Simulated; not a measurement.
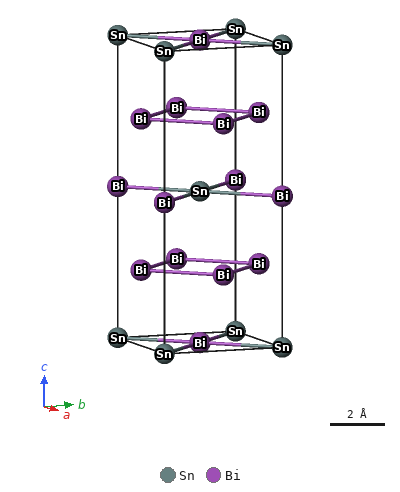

**Figure 1.** The structure as given in the input (ball-and-stick view of the cell 2 times as large as that of the calculation, set on its symmetry axes, seen slightly off an axis).

## Single-point calculation, with input and output: SnBi$_{3}$

System: SnBi$_{3}$ (4 atoms in the cell).
Method: DFT PBEsol, scalar-relativistic, plane waves, PAW, no spin polarisation.

The structure derives from a Materials Project entry. It belongs to a series of runs on one base structure; here: kmesh: [14, 14, 14] Gamma-centred.

The program's output:
```
Engine: dft, x86_64-unknown-linux-gnu
Pseudopotentials: kind: paw
Pseudopotential: Sn, paw, valence charge 14, recommended cutoff 420 eV (normal), Sn.paw
Pseudopotential: Bi, paw, valence charge 15, recommended cutoff 420 eV (normal), Bi.paw
Functional definition: PBEsol
  exchange = pbesol_x
  correlation = pbesol_c
Crystal: 4 atoms, lattice volume = 125.181 Å³
Basis set: ecut = 420 eV, 2435 PW (Γ), exchange–correlation on 90×90×90 points (8 copies of the dense FFT grid, shifted against one another)
Bands: 36, of which v1, the nominal top of the filled ones, is band 30 counted from 1 (29 counted from 0)
Symmetry: 16 space group operations
Space group: I4/mmm (ITA 139), of the structure as read, at distance tolerance 5.0e-5 Å
k-points: 244 of 2744
Non-local potential: Sn, projectors of the file, l = 0: 2, l = 1: 2, l = 2: 2, l = 3: 2
Non-local potential: Bi, projectors of the file, l = 0: 2, l = 1: 2, l = 2: 2, l = 3: 2
PAW form: soft (Blöchl's): semilocal exchange-correlation on the pseudo side does not see the compensation charge
PAW frozen core: Sn, regenerated for the run's functional, and the local potential with it (the file was generated under x = pbe(κ = 0.804, μ = 0.2195149727645171), c = pbe(β = 0.06672455060314922))
PAW frozen core: Bi, regenerated for the run's functional, and the local potential with it (the file was generated under x = pbe(κ = 0.804, μ = 0.2195149727645171), c = pbe(β = 0.06672455060314922))
PAW one-centre angular grid: Sn, 590 points (default); XC on 64 Gauss nodes
PAW one-centre angular grid: Bi, 590 points (default); XC on 64 Gauss nodes
Initial density: superposition of atomic densities (neutral atoms: chi_scale 0, normalization atom), corrected by the library's trained network
Initial wavefunctions: pseudopotential atomic-orbital guess
Functional: x = pbesol(κ = 0.804, μ = 0.12345679012345678), c = pbesol(β = 0.046)
SCF iter   1: F=—  HF=-42675.302730 eV  |F-HF|=—  |Δ(HF+E_count)|=         —  Δρ=2.33e-3  dr2=9.29e-3  ethr=1.77e-3  ⟨swp⟩=6.9  Hψ=38269  notcnv=0
preconditioner: auto → Kerker (q_TF=auto, 2.407 Å⁻¹)  [metal: Δε(μ)=0.005 eV  Ē_g=19.363 eV  σ=0.100 eV  W_gap=0.03  n_scr=32 (ndim 8)  ℏωp=25.5 eV  f_vac=0.000  D(μ)=2.65/eV (n_scr^D=14)]
SCF iter   2: F=—  HF=-42675.300872 eV  |F-HF|=—  |Δ(HF+E_count)|=   1.86e-3  Δρ=1.30e-3  dr2=3.31e-3  ethr=1.57e-5  ⟨swp⟩=2.5  Hψ=15154  notcnv=0
SCF iter   3: F=—  HF=-42675.300068 eV  |F-HF|=—  |Δ(HF+E_count)|=   8.04e-4  Δρ=2.68e-4  dr2=1.53e-4  ethr=5.60e-6  ⟨swp⟩=2.4  Hψ=12213  notcnv=0
SCF iter   4: F=—  HF=-42675.300037 eV  |F-HF|=—  |Δ(HF+E_count)|=   3.04e-5  Δρ=7.75e-5  dr2=1.18e-5  ethr=2.60e-7  ⟨swp⟩=2.4  Hψ=13955  notcnv=0
SCF iter   5: F=—  HF=-42675.300008 eV  |F-HF|=—  |Δ(HF+E_count)|=   2.99e-5  Δρ=2.54e-5  dr2=1.39e-6  ethr=2.01e-8  ⟨swp⟩=2.1  Hψ=11143  notcnv=0
SCF iter   6: F=—  HF=-42675.300007 eV  |F-HF|=—  |Δ(HF+E_count)|=   1.95e-7  Δρ=6.54e-6  dr2=1.27e-7  ethr=2.35e-9  ⟨swp⟩=2.1  Hψ=10299  notcnv=0
SCF iter   7: F=-42675.300007 eV  HF=-42675.300007 eV  |F-HF|=2.36e-9  |Δ(HF+E_count)|=   1.97e-8  Δρ=1.72e-6  dr2=6.51e-9  ethr=1.69e-10  ⟨swp⟩=9.1  Hψ=36274  notcnv=0
SCF 1 converged in 7 iterations: F = -42675.300007 eV  dr2 = 6.51e-9
  greatest PAW one-centre occupation: 0.992 electrons in one spin orbital (limit 2), on the Sn atom at site 0 (counted from 0), in its partial waves of l = 2
```

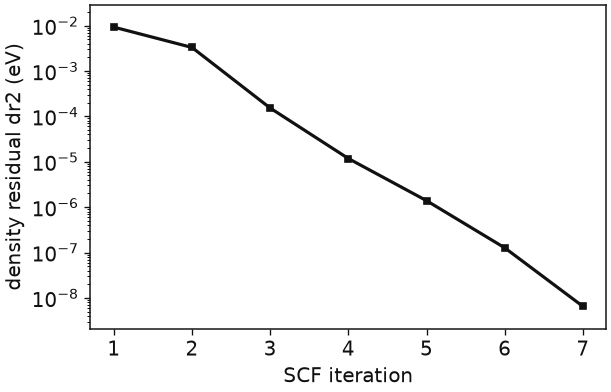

**Figure 2.** Convergence of the self-consistent field: density residual dr2 against the SCF iteration. The residual falls at every step.

```
SCF converged after 7 iterations
Free energy (F): -42675.300007 eV
Harris-Foulkes:  -42675.300007 eV  (|F-HF|=2.36e-9)
Internal energy: -42675.286626 eV  (E = F + TS)
E sigma→0 (E₀):  -42675.293317 eV
Entropy (-TS):   -0.013381 eV (-3.345 meV/atom)
Fermi energy:    10.875848 eV
--- Per-component energies (eV) ---
  E_band       = -365.402687
  E_kinetic    = 1091.475516
  E_local      = -5156.324457  (includes V_loc(G=0)·N_el)
  E_nonlocal   = 1654.526526
  E_hartree    = 1893.000212
  E_xc         = -829.968110
  E_vxc        = -528.869578  (∫ρ·V_xc dr)
  E_paw        = -35590.839390  (= ΣΔE_a)
  E_vpaw       = -1212.210220  (= ΣTr[D̂ρ^β])
  E_aug_tail   = -0.001395  (compensation charges beyond the density's cutoff)
  E_ewald      = -5737.709626
  E_core_change = 0.554096  (= ΣΔE_core)
  E_smearing   = -0.013381  (= −TS)
  E_closure    = -0.000000  (closes the sum)
  Σ components = -42675.300007   (vs F -42675.300007, Δ=0.00e0)
--- Forces (eV/Å), atoms counted from 1 ---
  atom   1  Sn     0.00000000     0.00000000     0.00000000
  atom   2  Bi     0.00000000     0.00000000    -0.00000000
  atom   3  Bi     0.00000000     0.00000000     0.00000000
  atom   4  Bi     0.00000000     0.00000000     0.00000000
  max |Σ_I F_I| component: 3.47e-18 eV/Å
--- Stress (GPa, compression-positive) ---
       -2.383475       0.000000       0.000000
        0.000000      -2.383475       0.000000
        0.000000      -0.000000      -2.848047
  P = ⅓ Tr σ = -2.5383 GPa (-25.383 kbar)
--- Band table (eV; the first three rows and the last of 244) ---
  k-point 0: bands = ["-12.2170", "-12.1133", "-12.1074", "-12.0701", "-12.0701", "-12.0355", "-12.0355", "-12.0225", "-11.9911", "-11.9801", "-11.9771", "-11.9677", "-11.9677", "-11.9511", "-11.8563", "-10.6837", "-10.6680", "-10.6680", "-10.6381", "-10.6297", "-2.2357", "0.5608", "1.9186", "5.0761", "6.0616", "8.1270", "8.1270", "8.6896", "8.6896", "10.6280", "10.9565", "13.1089", "13.1089", "15.6743", "16.3470", "16.3470"]
  k-point 1: bands = ["-12.2089", "-12.1096", "-12.1034", "-12.0718", "-12.0666", "-12.0364", "-12.0351", "-12.0211", "-11.9899", "-11.9845", "-11.9766", "-11.9704", "-11.9668", "-11.9540", "-11.8654", "-10.6837", "-10.6683", "-10.6681", "-10.6380", "-10.6317", "-2.1725", "0.5790", "1.7862", "4.9069", "6.1399", "7.8978", "8.3792", "8.4299", "9.0479", "10.9884", "11.2433", "12.3260", "13.1855", "15.5297", "15.5585", "16.4005"]
  k-point 2: bands = ["-12.1889", "-12.0961", "-12.0926", "-12.0761", "-12.0570", "-12.0396", "-12.0344", "-12.0177", "-11.9958", "-11.9869", "-11.9773", "-11.9762", "-11.9680", "-11.9609", "-11.8880", "-10.6834", "-10.6689", "-10.6682", "-10.6378", "-10.6366", "-1.9847", "0.6244", "1.4616", "4.5619", "6.3707", "7.4095", "7.7945", "9.2601", "9.9333", "10.9159", "11.6891", "11.8732", "13.4121", "14.0301", "15.0383", "16.5486"]
  k-point 243: bands = ["-12.2160", "-12.1195", "-12.1111", "-12.1025", "-12.1025", "-12.0136", "-12.0118", "-12.0003", "-12.0003", "-11.9921", "-11.9703", "-11.9703", "-11.9541", "-11.9416", "-11.8563", "-10.6828", "-10.6669", "-10.6669", "-10.6376", "-10.6297", "-1.6153", "-0.6789", "1.8972", "4.7013", "7.1759", "7.1759", "10.1408", "10.2845", "10.3993", "10.3993", "11.5448", "12.1320", "14.0167", "14.0167", "14.6255", "14.7059"]
```

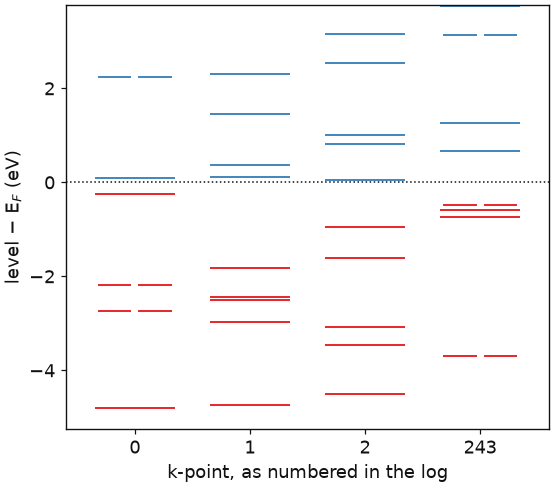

**Figure 3.** Kohn–Sham levels near the Fermi level (dotted) at the few k-points that the log prints; levels within 0.02 eV of each other stand side by side. The system is metallic on the full mesh.

The run was set up as follows.

The input:
```yaml
crystal:
  lattice:
    - [-2.350581, 2.350581, 5.664045]
    - [2.350581, -2.350581, 5.664045]
    - [2.350581, 2.350581, -5.664045]
  atoms:
    - { symbol: Sn, position: [0.0, 0.0, 0.0] }
    - { symbol: Bi, position: [0.5, 0.5, 0.0] }
    - { symbol: Bi, position: [0.25, 0.75, 0.5] }
    - { symbol: Bi, position: [0.75, 0.25, 0.5] }
basis:
  ecutwfc: 420
kpoints:
  mp_grid: { grid: [14, 14, 14] }
hamiltonian:
  xc: pbesol
scf:
  occupations: { method: gaussian, width: 0.1 }
output:
  forces: true
  stress: true
  eigenvalues: true
```

Launch command:
```bash
dft run input.yaml --threads 1 --pin off --max-ram 2560MiB --backend cpu --events-out ev --progress --plain --runs-dir out
```

Key numbers:

```tsv
quantity	value
outcome	converged
space group (tolerance 0.01 Å)	I4/mmm (139)
electrons treated	59
free energy	−42675.3000 eV
Fermi energy	10.876 eV
gap on the k-point mesh	none (metallic)
pressure	−2.54 GPa
largest force (length of the vector)	under 0.001 eV/Å
hardware	1 thread of Intel Xeon (Sapphire Rapids), 32 GiB of memory available, shared host
wall time	33 s
peak memory	1 GiB
```

Notes:

Spin–orbit coupling is left out, which matters for Bi.
